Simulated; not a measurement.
# Formation energy and levels of the substitutional impurity Ca_Ga in GaN (F-43m)

Aim: at which Fermi levels does Ca_Ga in GaN (F-43m) change its charge? The model is a cell of 54 host atoms with 1 Ga taken out and 1 Ca put in.

Method: place-levels on r2SCAN runs: charge-transition levels and formation energies with image-charge correction and potential alignment at the atomic sites; PAW set soft_1.

## (1) Set-up

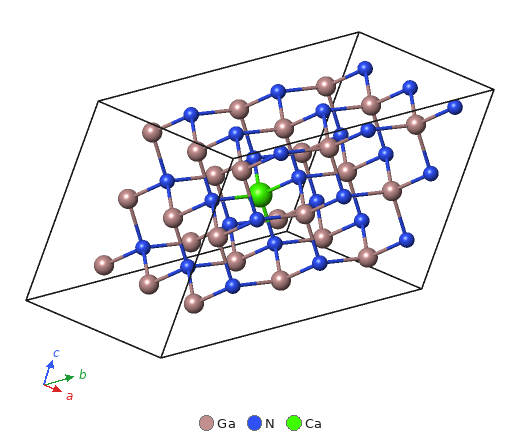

The cell as given, slightly off an axis (gallium pink, nitrogen blue, calcium green).

The cell holds 54 atoms: 26 Ga, 27 N and 1 Ca. Cell: a = 9.542 Å, b = 9.542 Å, c = 9.542 Å, α = 60.0°, β = 60.0°, γ = 60.0°. It derives from GaN (space group F-43m). Nearest the centre at fractional (0.333, 0.667, 0.667): Ca35 at 0.00 Å, N30 at 1.95 Å, N18 at 1.95 Å, N34 at 1.95 Å, N36 at 1.95 Å, Ga33 at 3.18 Å, Ga17 at 3.18 Å, Ga29 at 3.18 Å.

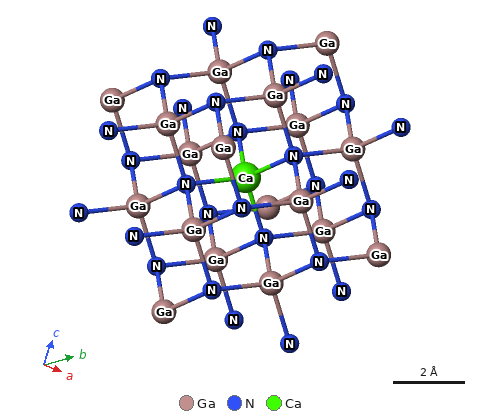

The atoms within 5 Å of the centre.

Structure file:

```xyz
54
Lattice="0.0000 6.7473 6.7473 6.7473 0.0000 6.7473 6.7473 6.7473 0.0000" Properties=species:S:1:pos:R:3 pbc="T T T"
Ga    0.0000    0.0000    0.0000
N     1.1245    1.1245    1.1245
Ga    2.2491    2.2491    0.0000
N     3.3736    3.3736    1.1245
Ga    4.4982    4.4982    0.0000
N     5.6227    5.6227    1.1245
Ga    2.2491    0.0000    2.2491
N     3.3736    1.1245    3.3736
Ga    4.4982    2.2491    2.2491
N     5.6227    3.3736    3.3736
Ga    6.7473    4.4982    2.2491
N     7.8718    5.6227    3.3736
Ga    4.4982    0.0000    4.4982
N     5.6227    1.1245    5.6227
Ga    6.7473    2.2491    4.4982
N     7.8718    3.3736    5.6227
Ga    8.9964    4.4982    4.4982
N    10.1209    5.6227    5.6227
Ga    0.0000    2.2491    2.2491
N     1.1245    3.3736    3.3736
Ga    2.2491    4.4982    2.2491
N     3.3736    5.6227    3.3736
Ga    4.4982    6.7473    2.2491
N     5.6227    7.8718    3.3736
Ga    2.2491    2.2491    4.4982
N     3.3736    3.3736    5.6227
Ga    4.4982    4.4982    4.4982
N     5.6227    5.6227    5.6227
Ga    6.7473    6.7473    4.4982
N     7.8718    7.8718    5.6227
Ga    4.4982    2.2491    6.7473
N     5.6227    3.3736    7.8718
Ga    6.7473    4.4982    6.7473
N     7.8718    5.6227    7.8718
Ca    8.9964    6.7473    6.7473
N    10.1209    7.8718    7.8718
Ga    0.0000    4.4982    4.4982
N     1.1245    5.6227    5.6227
Ga    2.2491    6.7473    4.4982
N     3.3736    7.8718    5.6227
Ga    4.4982    8.9964    4.4982
N     5.6227   10.1209    5.6227
Ga    2.2491    4.4982    6.7473
N     3.3736    5.6227    7.8718
Ga    4.4982    6.7473    6.7473
N     5.6227    7.8718    7.8718
Ga    6.7473    8.9964    6.7473
N     7.8718   10.1209    7.8718
Ga    4.4982    4.4982    8.9964
N     5.6227    5.6227   10.1209
Ga    6.7473    6.7473    8.9964
N     7.8718    7.8718   10.1209
Ga    8.9964    8.9964    8.9964
N    10.1209   10.1209   10.1209
```

Screening for the image-charge correction: ε∞ = 6.00, ε0 = 10.56, computed on the host (DFPT, PBEsol, on the r2SCAN cell), and a cell off the functional's own equilibrium shifts the ionic part.

The cell's shortest repeat is 9.5 Å.

## (2) The runs of each charge state

Levels follow from differences of total energies between charge states, each relaxed by itself.

Random displacements of about 0.05 Å break the site symmetry at the start, so that the relaxation can reach a distorted minimum if there is one. Forces are taken on a 2×2×2 shifted mesh. The cell holds 1 electron more than the neutral one, with a uniform background that keeps it neutral on the whole.

The sampling was tested on the host first: at the k-points planned (1x1x1 shifted 0.25 0.25 0.25) its energy lies 0.067 eV an atom from the dense-mesh value, so the final energies take a denser sampling.

One state's input; the others differ in charge, spin, start and seed, and in occupations where the table says so.

Contents of qm1.relax/input.yaml:

```yaml
crystal:
  lattice:
    - [0.0, 6.74729083, 6.74729083]
    - [6.74729083, 0.0, 6.74729083]
    - [6.74729083, 6.74729083, 0.0]
  atoms:
    - { symbol: Ga, position: [0.0, 0.0, 0.0] }
    - { symbol: "N", position: [0.08333333, 0.08333333, 0.08333333] }
    - { symbol: Ga, position: [0.0, 0.0, 0.33333333] }
    - { symbol: "N", position: [0.08333333, 0.08333333, 0.41666667] }
    - { symbol: Ga, position: [0.0, 0.0, 0.66666667] }
    - { symbol: "N", position: [0.08333333, 0.08333333, 0.75] }
    - { symbol: Ga, position: [0.0, 0.33333333, 0.0] }
    - { symbol: "N", position: [0.08333333, 0.41666667, 0.08333333] }
    - { symbol: Ga, position: [0.0, 0.33333333, 0.33333333] }
    - { symbol: "N", position: [0.08333333, 0.41666667, 0.41666667] }
    - { symbol: Ga, position: [0.0, 0.33333333, 0.66666667] }
    - { symbol: "N", position: [0.08333333, 0.41666667, 0.75] }
    - { symbol: Ga, position: [0.0, 0.66666667, 0.0] }
    - { symbol: "N", position: [0.08333333, 0.75, 0.08333333] }
    - { symbol: Ga, position: [0.0, 0.66666667, 0.33333333] }
    - { symbol: "N", position: [0.08333333, 0.75, 0.41666667] }
    - { symbol: Ga, position: [0.0, 0.66666667, 0.66666667] }
    - { symbol: "N", position: [0.08333333, 0.75, 0.75] }
    - { symbol: Ga, position: [0.33333333, 0.0, 0.0] }
    - { symbol: "N", position: [0.41666667, 0.08333333, 0.08333333] }
    - { symbol: Ga, position: [0.33333333, 0.0, 0.33333333] }
    - { symbol: "N", position: [0.41666667, 0.08333333, 0.41666667] }
    - { symbol: Ga, position: [0.33333333, 0.0, 0.66666667] }
    - { symbol: "N", position: [0.41666667, 0.08333333, 0.75] }
    - { symbol: Ga, position: [0.33333333, 0.33333333, 0.0] }
    - { symbol: "N", position: [0.41666667, 0.41666667, 0.08333333] }
    - { symbol: Ga, position: [0.33333333, 0.33333333, 0.33333333] }
    - { symbol: "N", position: [0.41666667, 0.41666667, 0.41666667] }
    - { symbol: Ga, position: [0.33333333, 0.33333333, 0.66666667] }
    - { symbol: "N", position: [0.41666667, 0.41666667, 0.75] }
    - { symbol: Ga, position: [0.33333333, 0.66666667, 0.0] }
    - { symbol: "N", position: [0.41666667, 0.75, 0.08333333] }
    - { symbol: Ga, position: [0.33333333, 0.66666667, 0.33333333] }
    - { symbol: "N", position: [0.41666667, 0.75, 0.41666667] }
    - { symbol: Ca, position: [0.33333333, 0.66666667, 0.66666667] }
    - { symbol: "N", position: [0.41666667, 0.75, 0.75] }
    - { symbol: Ga, position: [0.66666667, 0.0, 0.0] }
    - { symbol: "N", position: [0.75, 0.08333333, 0.08333333] }
    - { symbol: Ga, position: [0.66666667, 0.0, 0.33333333] }
    - { symbol: "N", position: [0.75, 0.08333333, 0.41666667] }
    - { symbol: Ga, position: [0.66666667, 0.0, 0.66666667] }
    - { symbol: "N", position: [0.75, 0.08333333, 0.75] }
    - { symbol: Ga, position: [0.66666667, 0.33333333, 0.0] }
    - { symbol: "N", position: [0.75, 0.41666667, 0.08333333] }
    - { symbol: Ga, position: [0.66666667, 0.33333333, 0.33333333] }
    - { symbol: "N", position: [0.75, 0.41666667, 0.41666667] }
    - { symbol: Ga, position: [0.66666667, 0.33333333, 0.66666667] }
    - { symbol: "N", position: [0.75, 0.41666667, 0.75] }
    - { symbol: Ga, position: [0.66666667, 0.66666667, 0.0] }
    - { symbol: "N", position: [0.75, 0.75, 0.08333333] }
    - { symbol: Ga, position: [0.66666667, 0.66666667, 0.33333333] }
    - { symbol: "N", position: [0.75, 0.75, 0.41666667] }
    - { symbol: Ga, position: [0.66666667, 0.66666667, 0.66666667] }
    - { symbol: "N", position: [0.75, 0.75, 0.75] }
  host:
    repeats: [3, 3, 3]
    atoms:
      - { symbol: Ga, position: [0.0, 0.0, 0.0] }
      - { symbol: "N", position: [0.25, 0.25, 0.25] }
total_charge: -1
basis:
  ecutwfc: 500
  xc_grid: 2
hamiltonian:
  xc: r2scan
  pseudopotentials: { kind: paw, paw: { folder: soft_1 } }
kpoints:
  mp_grid: { grid: [2, 2, 2], shift: [0.5, 0.5, 0.5] }
scf:
  occupations: { method: fixed }
  max_iter: 80
output:
  forces: true
  charged_corrections:
    epsilon: 6.0
    static_epsilon: 10.56
    defect_position: [0.333333, 0.666667, 0.666667]
relax:
  f_tol: 0.02
  max_steps: 80
  random_displacement: { amplitude: 0.05, seed: 9546 }
checkpoint:
  write: "../qm1.relax.run"
  compress: false
  write_wavefunctions: true
  write_every: 100000
```

Started as:

```bash
> dft run input.yaml --threads 4 --pin off --max-ram 15073MiB --backend cpu --events-out ev --progress --plain --runs-dir out
```

The run of this state that the levels use, under r2SCAN:

Contents of qm1.point/input.yaml:

```yaml
crystal:
  checkpoint: "../qm1.relax.run"
  host: checkpoint
total_charge: -1
basis:
  ecutwfc: 500
  xc_grid: 2
hamiltonian:
  xc: r2scan
  pseudopotentials: { kind: paw, paw: { folder: soft_1 } }
kpoints:
  mp_grid: { grid: [2, 2, 2], shift: [0.5, 0.5, 0.5] }
scf:
  occupations: { method: fixed }
  max_iter: 80
output:
  forces: true
  eigenvalues: true
  charged_corrections:
    epsilon: 6.0
    static_epsilon: 10.56
    defect_position: [0.333333, 0.666667, 0.666667]
  eigenstates: { localisation: true }
  populations: true
  band_densities: [{ bands: [v1, v1] }, { bands: [c1, c1] }]
  write_density: true
  write_potential: true
  volumetric_format: npy
checkpoint:
  read: "../qm1.relax.run"
  write: "../qm1.point.run"
  compress: false
  write_wavefunctions: false
  write_every: 100000
```

Relaxations under r2SCAN at a 2×2×2 shifted mesh; times on 4 threads of Arm Neoverse V1, shared host:

| charge | moment (μB) | occupations | outcome | steps | largest displacement against the far atoms (Å) | time |
| --- | --- | --- | --- | --- | --- | --- |
| −1 | 0 | fixed | converged | 5 | 0.23 | 5.9 min |
| 0 | 1 | fixed | converged | 10 | 0.37 | 36 min |
| +1 | 0 | fixed | converged | 8 | 0.30 | 23 min |
| +1 | 2 | fixed | converged | 5 | 0.28 | 18 min |

Single points under r2SCAN at a 2×2×2 shifted mesh; times on 4 threads of Arm Neoverse V1, shared host:

| charge | moment (μB) | occupations | outcome | time |
| --- | --- | --- | --- | --- |
| −1 | 0 | fixed | converged | 67 s |
| 0 | 1 | fixed | converged | 2.3 min |
| +1 | 0 | fixed | converged | 90 s |
| +1 | 2 | fixed | converged | 2.5 min |

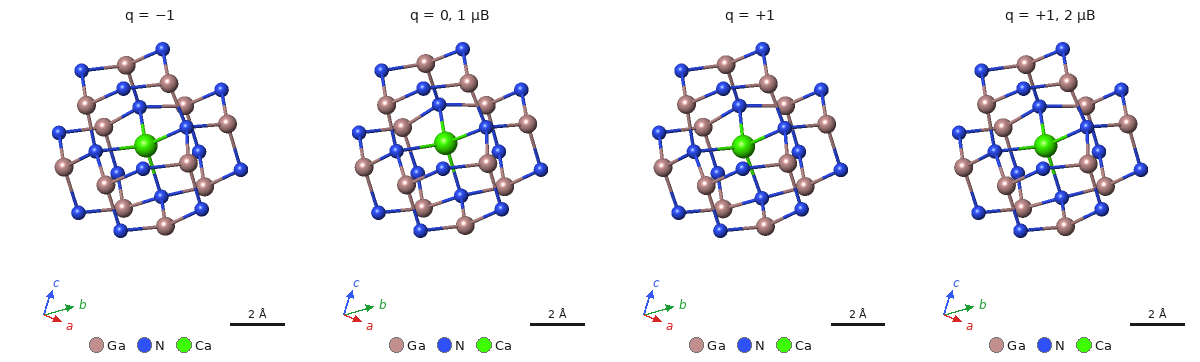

The structures near the centre after relaxation with r2SCAN, by charge.

Distances (Å) from Ca35 to the nearest atoms after relaxation with r2SCAN:

| charge | moment (μB) | 1. | 2. | 3. | 4. | 5. | 6. |
| --- | --- | --- | --- | --- | --- | --- | --- |
| −1 | 0 | N 2.18 | N 2.18 | N 2.18 | N 2.18 | Ga 3.20 | Ga 3.20 |
| 0 | 1 | N 2.19 | N 2.19 | N 2.19 | N 2.21 | Ga 3.16 | Ga 3.16 |
| +1 | 0 | N 2.21 | N 2.21 | N 2.21 | N 2.21 | Ga 3.14 | Ga 3.14 |
| +1 | 2 | N 2.22 | N 2.22 | N 2.22 | N 2.22 | Ga 3.21 | Ga 3.21 |

## (3) Placing the levels, r2SCAN

A charged cell interacts with its images and the background, and its potential has another zero than the host's. place-levels removes the first by a point-charge model, screened by the static dielectric constant since the ions have relaxed around the charge, and the second by comparing potentials at atoms far from the defect.

The host is a run of the defect-free crystal in the same cutoffs, grids and k-points, so that basis and sampling errors cancel in part in the differences. The host is run in a cell of 2 atoms on a matching mesh. Its band edges are searched through the zone by a band path, so the gap is smaller than, or equal to, that on the mesh. Chemical potentials are energies per atom of Ga (alpha-Ga (Cmce)) and Ca (fcc), run with the same functional and cutoff.

Contents of levels.point.yaml:

```yaml
host:
  run: host.point.run
states: [qm1.point.run, q0_M1.point.run, qp1.point.run, qp1_M2.point.run]
geometry_from:
  qm1.point.run: qm1.relax.run
  q0_M1.point.run: q0_M1.relax.run
  qp1.point.run: qp1.relax.run
  qp1_M2.point.run: qp1_M2.relax.run
  host.point.run: host.relax.run
chemical_potentials:
  Ga:
    energy: -3790.270342
    dataset: <sha256 of the dataset>
  Ca:
    energy: -1821.671293
    dataset: <sha256 of the dataset>
epsilon: 6.0
static_epsilon: 10.56
vertical:
  - { from: qm1.point.run, to: qm1.point_neutral.run }
  - { from: qp1.point.run, to: qp1.point_neutral.run }
  - { from: qp1_M2.point.run, to: qp1_M2.point_neutral.run }
```

Started as:

```bash
> dft place-levels levels.point.yaml -- --threads 4 --pin off --max-ram 15073MiB
```

Numbers of over 12 decimals in the logs are rounded to 6 here.

What it wrote:

```text
[... repeated set-up lines and file paths are left out, and long positions are rounded to six places ...]
(+1/0) 0.015 eV beneath the valence edge, in the valence band
(0/-1) 0.406 eV above the valence edge, 1.762 eV under the conduction edge
formation energy of charge +1: +2.441 eV with the Fermi level at the valence edge
formation energy of charge 0: +2.426 eV with the Fermi level at the valence edge
formation energy of charge -1: +2.832 eV with the Fermi level at the valence edge
vertical -1 to 0: no energy, since no alignment is typed
  the change from vertical[0].from (qm1.point.run) to vertical[0].to (qm1.point_neutral.run): by its potential at epsilon 6 it stands at 0.416 0.744 0.745, with an rms radius of about 2.6 Å (1.5 1.5 1.5 Å across the planes of the cell's vectors); [...]
vertical +1 to 0: no energy, since no alignment is typed
  the change from vertical[1].from (qp1.point.run) to vertical[1].to (qp1.point_neutral.run): by its potential at epsilon 6 it stands at 0.479 0.817 0.814, with an rms radius of about 3.7 Å (2.2 2.1 2.2 Å across the planes of the cell's vectors); [...]
vertical +1 to 0: no energy, since no alignment is typed
  the change from vertical[2].from (qp1_M2.point.run) to vertical[2].to (qp1_M2.point_neutral.run): by its potential at epsilon 6 it stands at 0.421 0.751 0.757, with an rms radius of about 2.1 Å (1.2 1.3 1.1 Å across the planes of the cell's vectors); [...]
  edges by r2scan, gap 2.168 eV; the host is sampled to repeats of 19.08 Å
  the defect's cells are sampled to repeats of 19.08 Å, like sampling
  charge +1: -110800.5683 eV with its correction of +0.204 eV, at epsilon 10.56, aligned at sites: -0.0280 eV, mean over 19 atomic sites at or beyond 4.77 Å from the defect at [0.3333, 0.6667, 0.6667], with +0.000000 for the charge's moments and without [...]
  charge 0: +0.000 eV for its dipole among its images, +0.076 omitted
  charge -1: -110781.2778 eV with its correction of +0.129 eV, at epsilon 10.56, aligned at sites: +0.1028 eV, mean over 19 atomic sites at or beyond 4.77 Å from the defect at [0.3333, 0.6667, 0.6667], with +0.000000 for the charge's moments and without [...]
  charge +1: states[2] (qp1.point.run) stands 0.233 eV higher, with a moment of 0.00 μB against 2.00
  of states[3] (qp1_M2.point.run): its alignment with the host at atomic sites is doubtful: the mean over the far sites moves by -0.1008 eV from their farther parts to their nearer, more than 0.05 eV. [...]
  of states[1] (q0_M1.point.run): its alignment with the host at atomic sites is doubtful: the mean over the far sites moves by +0.0717 eV from their farther parts to their nearer, more than 0.05 eV. [...]
  of states[0] (qm1.point.run): it parts from the run at its places by a charge that spreads by about 1.5 Å along one vector (1.3 Å or more is wide), by its potential at epsilon 6, taken for that of held ions (one typed too small widens it), where the cell [...]
  of states[2] (qp1.point.run): it parts from the run at its places by a charge that spreads by about 2.2 Å along one vector (1.3 Å or more is wide), by its potential at epsilon 6, taken for that of held ions (one typed too small widens it), where the cell [...]
  of vertical[0].from (qm1.point.run): it parts from the run at its places by a charge that spreads by about 1.5 Å along one vector (1.3 Å or more is wide), by its potential at epsilon 6, taken for that of held ions (one typed too small widens it), where the [...]
  of vertical[0].to (qm1.point_neutral.run): band_overlap_at_count; stability_check_not_made
  of vertical[1].from (qp1.point.run): band_overlap_at_count; of the run under geometry_from: band_overlap_at_count; [...]
  of vertical[1].to (qp1.point_neutral.run): stability_check_not_made
  of vertical[2].from (qp1_M2.point.run): stability_check_not_made
  of vertical[2].to (qp1_M2.point_neutral.run): band_overlap_at_count; stability_check_not_made
```

Wall time 0.49 s (4 threads of Arm Neoverse V1, shared host).

Levels between the charges placed, in eV above the valence top:

|  | gap (eV) | (+1/0) | (0/−1) |
| --- | --- | --- | --- |
| r2SCAN | 2.17 | -0.01 | 0.41 |

Corrections by state:

| charge | moment (μB) | image terms and alignment (eV) | band filling (eV) | ε used | over the lowest of its charge, as the program ranks them, band filling apart (eV) |
| --- | --- | --- | --- | --- | --- |
| +1 | 2.0 | 0.204 | - | 10.56 | 0.000 |
| 0 | 1.0 | 0.000 | - | - | 0.000 |
| −1 | 0.0 | 0.129 | - | 10.56 | 0.000 |
| +1 | 0.0 | 0.145 | - | 10.56 | 0.233 |

The charged structures listed were also run neutral, and place-levels reads from each pair, by the potential or the spins, how wide the charge is by which they differ; that can be the carrier of either run.

| charge | rms radius (Å) | spread where it is widest against the cell (Å) | wide from (Å) | reading |
| --- | --- | --- | --- | --- |
| +1 | 2.1 | 1.30 | 1.35 | narrow |
| −1 | 2.6 | 1.55 | 1.35 | wide |

The neutral runs of these pairs need not share the spin of the lowest neutral state, and very wide values only mean spread over the cell.

From the program's caveats on the states, each cut to its opening words:

- charge +1 (2 μB): its alignment with the host at atomic sites is doubtful: the mean over the far sites moves by -0.1008 eV from their farther parts to their nearer, more than [...]
- charge +1 (2 μB), 0 (1 μB): flagged: stability check not made
- charge 0 (1 μB): its alignment with the host at atomic sites is doubtful: the mean over the far sites moves by +0.0717 eV from their farther parts to their nearer, more than [...]
- charge 0 (1 μB): the far atoms show a dipole or second moment of the defect's charge, for which the correction takes or leaves out 0.076 eV: further moments aren't read, and [...]
- charge −1: it parts from the run at its places by a charge that spreads by about 1.5 Å along one vector (1.3 Å or more is wide), by its potential at epsilon 6, taken for [...]
- charge −1: its alignment with the host at atomic sites is doubtful: the mean over the far sites moves by +0.2329 eV from their farther parts to their nearer, more than [...]
- charge +1: it parts from the run at its places by a charge that spreads by about 2.2 Å along one vector (1.3 Å or more is wide), by its potential at epsilon 6, taken for [...]
- charge +1: filled levels lie above empty ones at the fixed electron count

The host's formation energy from the elements is -0.646 eV per atom; it sets how far the chemical potentials can move.

Limit set by the element alone; other compounds of these elements are not counted. Chemical potentials from the elements' reference states: Ga 0.00 eV, N -1.29 eV, Ca 0.00 eV. Formation energy by charge state (Ga-rich; gap 2.17 eV):

| charge | at valence top (eV) | at conduction bottom (eV) | correction included (eV) |
| --- | --- | --- | --- |
| +1 | 2.44 | 4.61 | 0.20 |
| 0 | 2.43 | 2.43 | 0.00 |
| −1 | 2.83 | 0.66 | 0.13 |

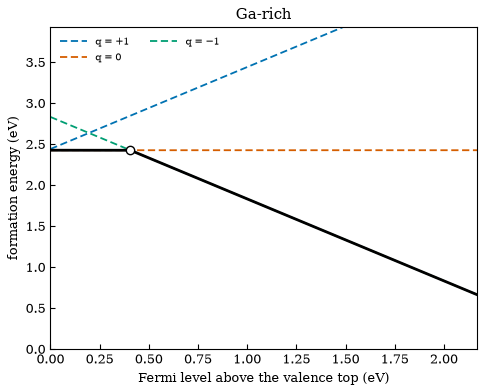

Formation energy against Fermi level; the thick line follows the lowest charge state and circles mark the transition levels.

Limit set by the element alone; other compounds of these elements are not counted. Chemical potentials from the elements' reference states: N 0.00 eV, Ga -1.29 eV, Ca 0.00 eV. Formation energy by charge state (N-rich; gap 2.17 eV):

| charge | at valence top (eV) | at conduction bottom (eV) | correction included (eV) |
| --- | --- | --- | --- |
| +1 | 1.15 | 3.32 | 0.20 |
| 0 | 1.13 | 1.13 | 0.00 |
| −1 | 1.54 | -0.63 | 0.13 |

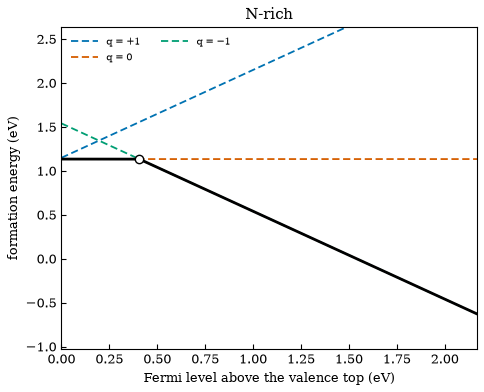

Formation energy against Fermi level; the thick line follows the lowest charge state and circles mark the transition levels.

Charge transition levels, in eV, zero at the valence-band top of the host:

|  | conduction bottom | valence top |
| --- | --- | --- |
| Ca_Ga | 2.17 | 0.00 |

|  | level | energy (eV) |
| --- | --- | --- |
| Ca_Ga | (+1/0) | -0.01 |
| Ca_Ga | (0/−1) | 0.41 |

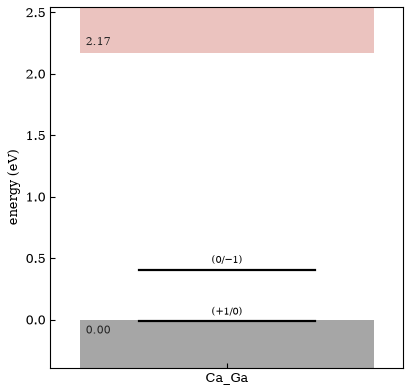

Charge transition levels. Shaded: valence and conduction bands.

## (4) Results

| Quantity | Value |
| --- | --- |
| gap of the host | 2.17 eV (r2SCAN) |
| level (plus 1/0) | 0.01 eV below the valence top |
| level (0/minus 1) | 0.41 eV above the valence top |
| lowest of the charges placed, just above the valence top (0.02 eV) | 0 |
| lowest of the charges placed, just below the conduction bottom (0.02 eV) | −1 |
| lowest formation energy at mid-gap of the charges run, Ga-rich | 1.75 eV |
| lowest formation energy at mid-gap of the charges run, N-rich | 0.46 eV |

**Reading.** Of the charges placed (−1, 0 and +1), the lowest changes at 0.41 eV (0/−1) above the valence top, in a gap of 2.17 eV. (+1/0) lies 0.01 eV from a band edge, less than the doubt on such levels. Charges below −1 were not placed, so these runs say nothing of levels that involve them. States placed: +1 at 2 μB and 0 μB; 0 at 1 μB; −1 at 0 μB. Other spin states or structures, where not listed, weren't placed. Ca is taken at its element; compounds, which aren't counted here, bound the chemical potentials and would shift these formation energies. The program doubts the alignment of potentials for at least one state, a sign that the cell is small. What this leaves open: r2SCAN makes the gap too small and tends to spread out bound carriers; where a gas molecule sets a chemical potential or the host's formation energy, its binding is uncorrected.

[Logs are printed without paths, hosts, clocks, repeated set-up lines and the standing remarks that a program may print on its own settings, such as how far it seeks lower states.]

[Hosts, paths, dates, database ids (printed as entryN), source tags and the programs' standing remarks are cut or masked in the printed files.]

[Where a table of states has a column of steps, it counts the stored structures, which are thinned; the runs took as many ionic steps or more.]

[A defect's name tells the site on which it was built; relaxed atoms can leave that site.]

[For some hosts the program warned that the k-mesh of the response run may be too coarse for force constants and the static dielectric constant; such warnings are not shown here.]
